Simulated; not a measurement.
# EuAsPt: easy axis and its convergence

Aim: the direction that the moments of EuAsPt prefer, and how far the answer is converged.

Method: PBEsol with U = 6 eV on Eu f; plane-wave spin-polarised DFT, collinear, default PAW files, self-consistent single point.

## 1. The structure

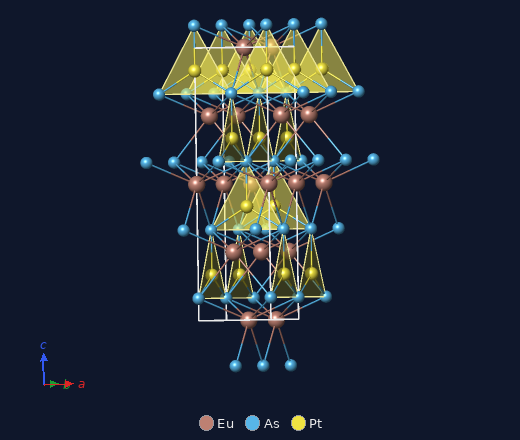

The cell as given, slightly off an axis (europium pink, arsenic blue, platinum yellow). 1×2×1 cells are drawn. This picture shows the conventional cell, with its axes. Some periodic images of atoms are drawn too.

## 2. Self-consistent state

The anisotropy is taken about the ferromagnetic state from the start «ferro ++», the lowest with moments of 2 typed orders that finished (4 did not); other orders were not tried. Wavevectors q are in fractions of the reciprocal vectors of the smallest cell of the crystal, not of the conventional one.

Contents of input.yaml:

```yaml
crystal:
  lattice:
    - [-2.1158131556, 2.1158131556, 7.4732050028]
    - [2.1158131556, -2.1158131556, 7.4732050028]
    - [2.1158131556, 2.1158131556, -7.4732050028]
  atoms:
    - { symbol: Eu, position: [0.74953758, 0.74953758, 0.0], spin: 7.0 }
    - { symbol: Eu, position: [0.49953758, 0.99953758, 0.5], spin: 7.0 }
    - { symbol: As, position: [0.33150603, 0.33150603, 0.0] }
    - { symbol: As, position: [0.08150603, 0.58150603, 0.5] }
    - { symbol: Pt, position: [0.91603045, 0.41603045, 0.5] }
    - { symbol: Pt, position: [0.16603045, 0.16603045, 0.0] }
magnetization:
  spin_polarized: true
kpoints:
  mp_grid: { grid: [12, 12, 12] }
hamiltonian:
  xc: pbesol
  hubbard: { sites: [{ species: Eu, l: f, u_eff: 6.0 }] }
scf:
  occupations: { method: fermi_dirac, width: 0.1 }
  lower_state_search: "off"
checkpoint:
  write: ground.run
  compress: false
  write_wavefunctions: false
  write_every: 100000
```

The run is started by

```bash
> dft run input.yaml --threads 4 --pin off --max-ram 8192MiB --backend cpu --events-out ev --progress --plain --runs-dir out
```

Numbers of over 12 decimals in the logs are rounded to 6 here.

Output:

```text
basis.fft_grid_basis auto: the FFT boxes are laid along the combinations [[1, 0, 1], [0, 1, 1], [0, 0, 1]] of the cell's own vectors, 4.232, 4.232 and 8.050 Å long. The dense box has 30×30×54 points. Along the cell's own vectors, as sized, it would have 54×54×54, 3.24 times as many. Of the 8 symmetry operations that the crystal satisfies within crystal.symmetry.tolerance (time reversal apart; of a slab, those that ke [...]
Eu: projections on atomic orbitals take those of the free atom [Kr 4d10] 4f7 5s2 5p6 5d0 6s2, of charge +0.00 (hamiltonian.pseudopotentials.projection_atoms); the dataset's partial waves leave at most 1.0e-3 of an orbital's norm unspanned inside its sphere
As: projections on atomic orbitals take those of the free atom [Ar] 3d10 4s2 4p3, of charge +0.00 (hamiltonian.pseudopotentials.projection_atoms); the dataset's partial waves leave at most 1.7e-6 of an orbital's norm unspanned inside its sphere
Pt: projections on atomic orbitals take those of the free atom [Kr 4d10 4f14] 5s2 5p6 5d9 6s1, of charge +0.00 (hamiltonian.pseudopotentials.projection_atoms); the dataset's partial waves leave at most 9.1e-5 of an orbital's norm unspanned inside its sphere
Engine: dft, aarch64-unknown-linux-gnu
Pseudopotentials: kind: paw
Pseudopotential: Eu, paw, valence charge 17, recommended cutoff 420 eV (normal), Eu.paw
Pseudopotential: As, paw, valence charge 15, recommended cutoff 420 eV (normal), As.paw
Pseudopotential: Pt, paw, valence charge 18, recommended cutoff 420 eV (normal), Pt.paw
Functional definition: PBEsol
  exchange = pbesol_x
  correlation = pbesol_c
Crystal: 6 atoms, lattice volume = 133.820 Å³
Basis set: ecut = 420 eV, 2585 PW (Γ), FFT grids on a1+a3, a2+a3, a3
Bands: 69, of which v1, the nominal top of the filled ones, is band 50 counted from 1 (49 counted from 0)
Symmetry: 8 space group operations
Space group: I41md (ITA 109), of the structure as read, at distance tolerance 5.1e-5 Å
Magnetic group: BNS 109.239 (UNI 899), of the structure as read, at distance tolerance 5.1e-5 Å
k-points: 163 of 1728 (time reversal used)
Non-local potential: Eu, projectors of the file, l = 0: 3, l = 1: 2, l = 2: 2, l = 3: 3
Non-local potential: As, projectors of the file, l = 0: 2, l = 1: 2, l = 2: 3, l = 3: 1
Non-local potential: Pt, projectors of the file, l = 0: 3, l = 1: 2, l = 2: 2, l = 3: 1
PAW form: soft (Blöchl's): semilocal exchange-correlation on the pseudo side does not see the compensation charge
PAW frozen core: Eu, regenerated for the run's functional, and the local potential with it (the file was generated under x = pbe(κ = 0.804, μ = 0.219515), c = pbe(β = 0.066725))
PAW frozen core: As, regenerated for the run's functional, and the local potential with it (the file was generated under x = pbe(κ = 0.804, μ = 0.219515), c = pbe(β = 0.066725))
PAW frozen core: Pt, regenerated for the run's functional, and the local potential with it (the file was generated under x = pbe(κ = 0.804, μ = 0.219515), c = pbe(β = 0.066725))
PAW one-centre angular grid: Eu, 590 points (default); XC on 64 Gauss nodes
PAW one-centre angular grid: As, 590 points (default); XC on 64 Gauss nodes
PAW one-centre angular grid: Pt, 590 points (default); XC on 64 Gauss nodes
Initial density: superposition of atomic densities (chi_scale 0.1, normalization cell)
Starting moments: Σ|m| = 14 μB on 2 of 6 sites
Initial wavefunctions: pseudopotential atomic-orbital guess
Functional: x = pbesol(κ = 0.804, μ = 0.123457), c = pbesol(β = 0.046)
SCF iter   1: F=—  HF=-51726.207836 eV  |F-HF|=—  |Δ(HF+E_count)|=         —  Δρ=2.53e-1 (↑2.53e-1 ↓1.91e-1)  dr2=1.51e1  dr2_m=5.89e1  M=14.783 μB ∫|m|=15.145 μB  β_m=1.00  ethr=3.10e-3  ⟨swp⟩=5.9  Hψ=75226  notcnv=0  defer=40
preconditioner: auto → Kerker (q_TF=auto, 2.599 Å⁻¹)  [metal: Δε(μ)=0.001 eV  Ē_g=10.942 eV  σ=0.100 eV  W_gap=0.00  n_scr=42 (ndim 8)  ℏωp=24.9 eV  f_vac=0.000  D(μ)=3.52/eV (n_scr^D=24)]
spin=Collinear: Kerker preconditioning applied to the charge; magnetization (m = ρ↑ − ρ↓) channel mixes plain (no charge-response kernel on spin).
SCF iter   2: F=—  HF=-51711.461342 eV  |F-HF|=—  |Δ(HF+E_count)|=    1.47e1  Δρ=4.68e-2 (↑4.68e-2 ↓2.27e-2)  dr2=2.64e0  dr2_m=1.11e0  M=14.222 μB ∫|m|=14.617 μB  β_m=1.00  ethr=3.10e-3  ⟨swp⟩=3.2  Hψ=53433  notcnv=0  defer=2101
SCF iter   3: F=—  HF=-51717.877972 eV  |F-HF|=—  |Δ(HF+E_count)|=    6.42e0  Δρ=1.26e-2 (↑1.26e-2 ↓6.72e-3)  dr2=3.90e-1  dr2_m=2.57e-2  M=14.058 μB ∫|m|=14.389 μB  β_m=1.00  ethr=2.64e-3  ⟨swp⟩=4.1  Hψ=53410  notcnv=0  defer=2212
SCF iter   4: F=—  HF=-51722.463086 eV  |F-HF|=—  |Δ(HF+E_count)|=    4.59e0  Δρ=4.72e-3 (↑4.72e-3 ↓4.67e-3)  dr2=1.27e-1  dr2_m=6.51e-3  M=14.002 μB ∫|m|=14.308 μB  β_m=1.00  ethr=3.90e-4  ⟨swp⟩=3.4  Hψ=41984  notcnv=0  defer=2230
SCF iter   5: F=—  HF=-51725.871252 eV  |F-HF|=—  |Δ(HF+E_count)|=    3.41e0  Δρ=2.80e-3 (↑2.80e-3 ↓2.58e-3)  dr2=1.23e-2  dr2_m=5.56e-3  M=13.987 μB ∫|m|=14.290 μB  β_m=0.30  ethr=1.27e-4  ⟨swp⟩=2.5  Hψ=42884  notcnv=0  defer=2267
Mixer restart at iter 5: flushing history
spin-set hold released at iteration 5 (site moments contracting): the magnetisation degrees of freedom join the quasi-Newton model from the next iteration; the mixer history was flushed
SCF iter   6: F=—  HF=-51727.102300 eV  |F-HF|=—  |Δ(HF+E_count)|=    1.23e0  Δρ=3.07e-3 (↑3.07e-3 ↓3.04e-3)  dr2=8.03e-3  dr2_m=9.50e-3  M=13.981 μB ∫|m|=14.280 μB  β_m=0.63  ethr=1.23e-5  ⟨swp⟩=2.6  Hψ=43076  notcnv=0  defer=2265
SCF iter   7: F=—  HF=-51728.309602 eV  |F-HF|=—  |Δ(HF+E_count)|=    1.21e0  Δρ=2.43e-3 (↑2.43e-3 ↓1.23e-3)  dr2=2.54e-3  dr2_m=3.91e-3  M=13.968 μB ∫|m|=14.261 μB  β_m=0.81  ethr=8.03e-6  ⟨swp⟩=3.1  Hψ=49053  notcnv=0  defer=2261
SCF iter   8: F=—  HF=-51728.312511 eV  |F-HF|=—  |Δ(HF+E_count)|=   2.91e-3  Δρ=6.22e-4 (↑6.22e-4 ↓3.59e-4)  dr2=1.12e-3  dr2_m=6.44e-5  M=13.978 μB ∫|m|=14.270 μB  β_m=0.74  ethr=2.54e-6  ⟨swp⟩=2.1  Hψ=32018  notcnv=0  defer=2254
SCF iter   9: F=—  HF=-51728.312148 eV  |F-HF|=—  |Δ(HF+E_count)|=   3.63e-4  Δρ=6.56e-4 (↑6.56e-4 ↓1.56e-4)  dr2=5.62e-4  dr2_m=1.57e-4  M=13.971 μB ∫|m|=14.265 μB  β_m=0.65  ethr=1.12e-6  ⟨swp⟩=2.0  Hψ=36791  notcnv=0  defer=2247
SCF iter  10: F=—  HF=-51728.312013 eV  |F-HF|=—  |Δ(HF+E_count)|=   1.34e-4  Δρ=2.37e-4 (↑2.37e-4 ↓9.42e-5)  dr2=1.21e-4  dr2_m=2.09e-5  M=13.973 μB ∫|m|=14.267 μB  β_m=0.82  ethr=5.62e-7  ⟨swp⟩=2.0  Hψ=24573  notcnv=0  defer=2240
SCF iter  11: F=—  HF=-51728.311988 eV  |F-HF|=—  |Δ(HF+E_count)|=   2.52e-5  Δρ=7.71e-5 (↑7.71e-5 ↓3.94e-5)  dr2=1.83e-5  dr2_m=1.87e-6  M=13.974 μB ∫|m|=14.268 μB  β_m=0.70  ethr=1.21e-7  ⟨swp⟩=2.3  Hψ=34438  notcnv=0  defer=2240
SCF iter  12: F=—  HF=-51728.311972 eV  |F-HF|=—  |Δ(HF+E_count)|=   1.64e-5  Δρ=2.30e-5 (↑2.30e-5 ↓1.10e-5)  dr2=9.69e-7  dr2_m=1.85e-7  M=13.975 μB ∫|m|=14.269 μB  β_m=0.83  ethr=1.83e-8  ⟨swp⟩=2.0  Hψ=35223  notcnv=0  defer=2240
SCF iter  13: F=—  HF=-51728.311972 eV  |F-HF|=—  |Δ(HF+E_count)|=   4.39e-7  Δρ=6.32e-6 (↑6.32e-6 ↓5.79e-6)  dr2=1.78e-7  dr2_m=5.74e-9  M=13.975 μB ∫|m|=14.269 μB  β_m=0.91  ethr=9.69e-10  ⟨swp⟩=2.1  Hψ=35777  notcnv=0  defer=2240
SCF iter  14: F=-51728.311972 eV  HF=-51728.311972 eV  |F-HF|=9.68e-9  |Δ(HF+E_count)|=   3.30e-9  Δρ=2.35e-6 (↑2.35e-6 ↓1.66e-6)  dr2=1.96e-8  dr2_m=1.76e-9  M=13.975 μB ∫|m|=14.269 μB  ethr=1.00e-10  ⟨swp⟩=12.2  Hψ=93720  notcnv=0
SCF 1 converged in 14 iterations: F = -51728.311972 eV  dr2 = 1.96e-8
[...]
SCF converged after 14 iterations
Magnetization: 13.9748 μB (56.9874 up, 43.0126 down)
Absolute magnetization: 14.2659 μB (∫|ρ↑−ρ↓|, with the PAW one-centre terms)
Spin contamination: 0.1469 ħ² per cell (⟨S²⟩ above its minimum at these occupations)
Per-site moments (μB) at R_I (Å): [(6.889118, 1.333740), (6.889118, 1.333740), (-0.028071, 1.016516), (-0.028071, 1.016516), (-0.035722, 1.016516), (-0.035722, 1.016516)]
Free energy (F): -51728.311972 eV
Harris-Foulkes:  -51728.311972 eV  (|F-HF|=9.68e-9)
Internal energy: -51728.229066 eV  (E = F + TS)
E sigma→0 (E₀):  -51728.270519 eV
Entropy (-TS):   -0.082906 eV (-13.818 meV/atom)
Fermi energy:    14.007477 eV
--- Per-component energies (eV) ---
  E_band       = -856.193984
  E_kinetic    = 2192.528881
  E_local      = -11000.304990  (includes V_loc(G=0)·N_el)
  E_nonlocal   = 33.760585
  E_hartree    = 4856.565977
  E_xc         = -1031.568567
  E_vxc        = -1170.411181  (∫ρ·V_xc dr)
  E_hubbard    = 0.385191  (on-site DFT+U / exact-exchange correction)
  E_vhub       = -41.018406  (the Hubbard potential's part of the band-sum identity)
  E_paw        = -34803.469226  (= ΣΔE_a)
  E_vpaw       = -583.874425  (= ΣTr[D̂ρ^β])
  E_aug_tail   = 0.000370  (compensation charges beyond the density's cutoff)
  E_ewald      = -11979.807769
  E_core_change = 3.680482  (= ΣΔE_core)
  E_smearing   = -0.082906  (= −TS)
  E_closure    = -0.000000  (closes the sum)
  Σ components = -51728.311972   (vs F -51728.311972, Δ=0.00e0)
Occupation matrices written to <dir>
```

Run time: 3.9 min. Hardware: 4 threads of Arm Neoverse N1, shared host; peak memory 2.5 GiB.

Site moment by atom:

```tsv
atom	site moment (μB)
Eu1	6.89
Eu2	6.89
As3	-0.03
As4	-0.03
Pt5	-0.04
Pt6	-0.04
```

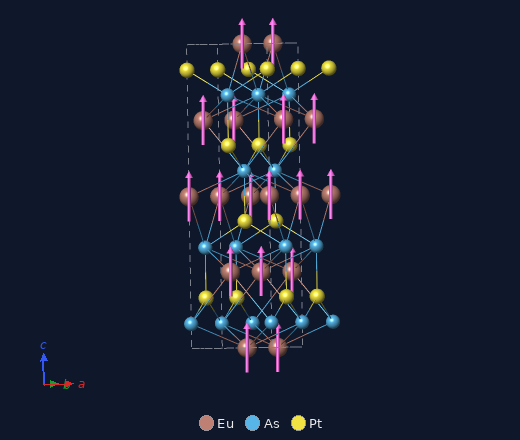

Site moment as arrows, the longest 6.89 μB. Up and down stand for the sign. Arrows give size and sign along the axis of quantisation, drawn up and down the page. 1×2×1 conventional cells are drawn. Some periodic images of atoms are drawn too.

## 3. Anisotropy on a 8×8×8 mesh

Without spin–orbit coupling the computed energy does not depend on the moments' direction. This run adds it in second variation and turns the moments along several directions.

input.yaml, the sections that differ from step 2:

```yaml
crystal:
  lattice:
    - [-2.1158131556, 2.1158131556, 7.4732050028]
    - [2.1158131556, -2.1158131556, 7.4732050028]
    - [2.1158131556, 2.1158131556, -7.4732050028]
  atoms:
    - { symbol: Eu, position: [0.74953758, 0.74953758, 0.0], spin: 6.9 }
    - { symbol: Eu, position: [0.49953758, 0.99953758, 0.5], spin: 6.9 }
    - { symbol: As, position: [0.33150603, 0.33150603, 0.0] }
    - { symbol: As, position: [0.08150603, 0.58150603, 0.5] }
    - { symbol: Pt, position: [0.91603045, 0.41603045, 0.5] }
    - { symbol: Pt, position: [0.16603045, 0.16603045, 0.0] }
output:
  eigenstates:
    nscf_kmesh: { grid: [8, 8, 8] }
    top_band: c150
    magnetocrystalline_anisotropy: {}
checkpoint:
  read: ground.run
# magnetization, kpoints, hamiltonian, scf: as in step 2
```

Output:

```text
Warning: checkpoint.read: spin seed differs: saved …, current …; the loaded state replaces the seed-built initial guess (but the starting_ns of a DFT+U solve that opens without the state's occupation matrices), so the run may converge into the producing seed's basin, or, where the symmetry group that follows from this deck's starting moments and starting_ns does not hold the saved magnetisation, lose that magnetisation at its first build. Where atoms have moved since the state was saved, this difference can also decide whether moments are moved with them. A self-consistent run of this deck without the state starts from its starting moments and, under a DFT+U term, its starting_ns
[...]
Crystal: 6 atoms, lattice volume = 133.820 Å³
Basis set: ecut = 420 eV, 2585 PW (Γ), FFT grids on a1+a3, a2+a3, a3
Bands: 69, of which v1, the nominal top of the filled ones, is band 50 counted from 1 (49 counted from 0)
Symmetry: 8 space group operations
[...]
k-points: 163 of 1728 (time reversal used)
[...]
Stability of the state it starts from, as read at its close in the collinear treatment: not read negative (Ritz values of 1 − χ₀K, real part plus size of imaginary part, from 0.90 to 0.93, by its mixing steps under the symmetry group of the SCF that read it); its run was given moments
Starting moments: Σ|m| = 13.8 μB on 2 of 6 sites; this step starts from the density that it was given
[...]
iter 1 solved again at ethr=1.20e-7 eV; its pass at ethr=3.10e-3 eV (dr2=1.20e-4 eV) is discarded
SCF iter   1: F=—  HF=-51728.311980 eV  |F-HF|=—  |Δ(HF+E_count)|=         —  Δρ=2.26e-6 (↑2.26e-6 ↓1.65e-6)  dr2=1.60e-8  dr2_m=2.06e-9  M=13.975 μB ∫|m|=14.269 μB  β_m=0.30  ethr=1.20e-7  ⟨swp⟩=3.8  Hψ=156898  notcnv=0
eigensolver tolerance schedule: the retry pair's looser diagonalisation over-reported the residual by 7502.31 of it (diagonalisation noise at 0.41 of the residual, at the tolerance the schedule requests for it); recorded, not acted on — ethr = c·dr2/N_el stays at c = 1.0e-1
[...]
SCF iter   2: F=—  HF=-51728.311972 eV  |F-HF|=—  |Δ(HF+E_count)|=   7.83e-6  Δρ=1.58e-6 (↑1.58e-6 ↓1.24e-6)  dr2=1.26e-8  dr2_m=6.16e-10  M=13.975 μB ∫|m|=14.269 μB  β_m=0.55  ethr=1.60e-11  ⟨swp⟩=8.8  Hψ=94776  notcnv=0
SCF iter   3: F=-51728.311972 eV  HF=-51728.311972 eV  |F-HF|=3.09e-9  |Δ(HF+E_count)|=  1.67e-10  Δρ=1.23e-6 (↑1.23e-6 ↓6.84e-7)  dr2=5.81e-9  dr2_m=3.79e-10  M=13.975 μB ∫|m|=14.269 μB  ethr=1.26e-11  ⟨swp⟩=1.6  Hψ=58424  notcnv=0
SCF 1 converged in 3 iterations: F = -51728.311972 eV  dr2 = 5.81e-9
[...]
NSCF: frozen V_eff on 59 k-points
Magnetocrystalline anisotropy: 0 of 59 k-points coupled
Magnetocrystalline anisotropy: 27 of 59 k-points coupled
Magnetocrystalline anisotropy: 54 of 59 k-points coupled
Magnetocrystalline anisotropy: 59 of 59 k-points coupled
SCF converged after 3 iterations
Magnetization: 13.9748 μB (56.9874 up, 43.0126 down)
Absolute magnetization: 14.2659 μB (∫|ρ↑−ρ↓|, with the PAW one-centre terms)
[...]
Per-site moments (μB) at R_I (Å): [(6.889121, 1.333740), (6.889121, 1.333740), (-0.028071, 1.016516), (-0.028071, 1.016516), (-0.035722, 1.016516), (-0.035722, 1.016516)]
Free energy (F): -51728.311972 eV
[...]
Internal energy: -51728.229066 eV  (E = F + TS)
E sigma→0 (E₀):  -51728.270519 eV
Entropy (-TS):   -0.082906 eV (-13.818 meV/atom)
Fermi energy:    14.007492 eV
[...]
--- Band table (eV; the first three rows and the last of 326) ---
  k-point 0 ↑: bands = [... 46 lower, 12.4973, 12.5052, 12.5459, 12.5669, 12.6160, 12.6160, 12.7001, 13.4951, ... 15 higher]
  k-point 1 ↑: bands = [... 46 lower, 12.4897, 12.5038, 12.5339, 12.5633, 12.6090, 12.6216, 12.6837, 13.2641, ... 15 higher]
  k-point 2 ↑: bands = [... 46 lower, 12.4732, 12.5053, 12.5188, 12.5566, 12.5662, 12.6211, 12.6355, 12.9572, ... 15 higher]
  k-point 162 ↓: bands = [... 46 lower, 17.2886, 17.2886, 18.7638, 18.7638, 19.4702, 19.4702, 19.7408, 19.7408, ... 15 higher]
Occupation matrices written to <dir>
```

Run time: 10 min. Hardware: 4 threads; peak memory 2.9 GiB.

Read from the output:

* free energy: -51728.3120 eV
* magnetization: 13.97 μB
* symmetry operations: 8
* final state: ferromagnetic
* electrons in the Hubbard shells: 6.965, 6.965 electrons
* kernel scale: 1.005
* Goldstone residual: 0.008164
* uniaxial constants K1, K2: 0.3909, 0.04588 meV
* K1, K2 by tetrahedra: 0.4746, 0.03767 meV

[end of part 1 of 2]

[Logs and program files are shortened in this print: banners, set-up blocks, solver, clock and traceback lines can be left out without a mark of their own.]

[Logs are printed without paths, hosts, clocks, repeated set-up lines and the standing remarks that a program may print on its own settings, such as how far it seeks lower states.]

[Hosts, paths, dates, database ids (printed as entryN), source tags and the programs' standing remarks are cut or masked in the printed files.]

[Where a cell is said to come from a database of computed structures, the database is the Materials Project.]
